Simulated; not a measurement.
# BaOsO3: a trial structure relaxed

Where does BaOsO3 go from the start given, structure listed in a database for this formula (Pm-3m, No. 221)?

Method: DFT PBEsol, scalar-relativistic, plane waves, PAW.

### Step 1. The structure to begin with

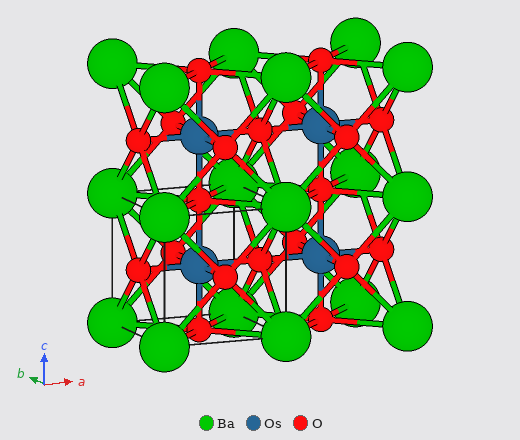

Start, viewed slightly off an axis; barium green, osmium blue, oxygen red. 2×1×2 cells are drawn. Atoms on the faces are drawn again on the opposite ones.

Structure file:

```
CELL_PARAMETERS angstrom
4.06423 0.00000 0.00000
0.00000 4.06423 0.00000
0.00000 0.00000 4.06423
ATOMIC_POSITIONS crystal
Ba 0.00000 0.00000 0.00000
Os 0.50000 0.50000 0.50000
O 0.00000 0.50000 0.50000
O 0.50000 0.00000 0.50000
O 0.50000 0.50000 0.00000
```

### Step 2. A first look at the start

input.yaml

```yaml
crystal:
  lattice:
    - [4.06423, 0.0, 0.0]
    - [0.0, 4.06423, 0.0]
    - [0.0, 0.0, 4.06423]
  atoms:
    - { symbol: Ba, position: [0.0, 0.0, 0.0] }
    - { symbol: Os, position: [0.5, 0.5, 0.5], spin: 1.0 }
    - { symbol: O, position: [0.0, 0.5, 0.5] }
    - { symbol: O, position: [0.5, 0.0, 0.5] }
    - { symbol: O, position: [0.5, 0.5, 0.0] }
basis:
  ecutwfc: 420
kpoints:
  mp_grid: { grid: [4, 4, 4] }
hamiltonian:
  xc: pbesol
scf:
  occupations: { method: gaussian, width: 0.1 }
  lower_state_search: "off"
output:
  forces: true
  stress: true
  eigenvalues: true
  populations: true
magnetization:
  spin_polarized: true
```

Launch:

```console
$ dft run input.yaml --threads 1 --pin off --max-ram 2560MiB --backend cpu --events-out ev --progress --plain --runs-dir out
```

The log of the run, cut to the lines that bear on the results:

```text
[...]
SCF converged after 18 iterations
Magnetization: 0.0000 μB (22.0000 up, 22.0000 down)
Absolute magnetization: 0.0000 μB (∫|ρ↑−ρ↓|, with the PAW one-centre terms)
Spin contamination: 0.0000 ħ² per cell (⟨S²⟩ above its minimum at these occupations)
Per-site moments (μB) at R_I (Å): [(-1.0554094783949835e-7, 1.1854608947369933), (1.0568224527921127e-5, 0.8382474375000001), (2.61994219905362e-6, 0.8382474375000001), (2.619942198642014e-6, 0.8382474375000001), (2.619942199131383e-6, 0.8382474375000001)]
Free energy (F): -18797.300010 eV
[...]
E sigma→0 (E₀):  -18797.289869 eV
Entropy (-TS):   -0.020281 eV (-4.056 meV/atom)
Fermi energy:    13.695318 eV
[...]
  atom   3  O      0.00000000     0.00000000    -0.00000000
  atom   4  O     -0.00000000    -0.00000000     0.00000000
  atom   5  O      0.00000000     0.00000000     0.00000000
[...]
--- Stress (GPa, compression-positive) ---
      -10.921685       0.000000       0.000000
        0.000000     -10.921685      -0.000000
        0.000000      -0.000000     -10.921685
  P = ⅓ Tr σ = -10.9217 GPa (-109.217 kbar)
--- Band table (eV; the first three rows and the last of 20) ---
[... band rows left out ...]
[...]
--- Löwdin populations: 5 sites ---
  site symbol       q [e]    m [muB]
     0     Ba      8.2593    -0.0000
     1     Os     14.6976     0.0000
     2      O      6.8702     0.0000
     3      O      6.8702     0.0000
     4      O      6.8702     0.0000
  spilling = 0.009834 (of n_electrons = 44.000000)
```

Wall time 6 s (1 thread of Arm Neoverse V2, shared host); peak memory 0.33 GiB.

Per atom:

```
atom  Löwdin electrons
 Ba1              8.26
 Os2             14.70
  O3              6.87
  O4              6.87
  O5              6.87
```

The Löwdin counts miss 0.43 of the 44 electrons, which the atomic orbitals do not span, so they are no charges.

The probe gives pressure -10.9 GPa, largest force 0.00 eV/Å, gap on this mesh none (metal). Stress or forces are large, so a loose relaxation on a coarse mesh comes first.

(Part 1 of 3 ends here.)
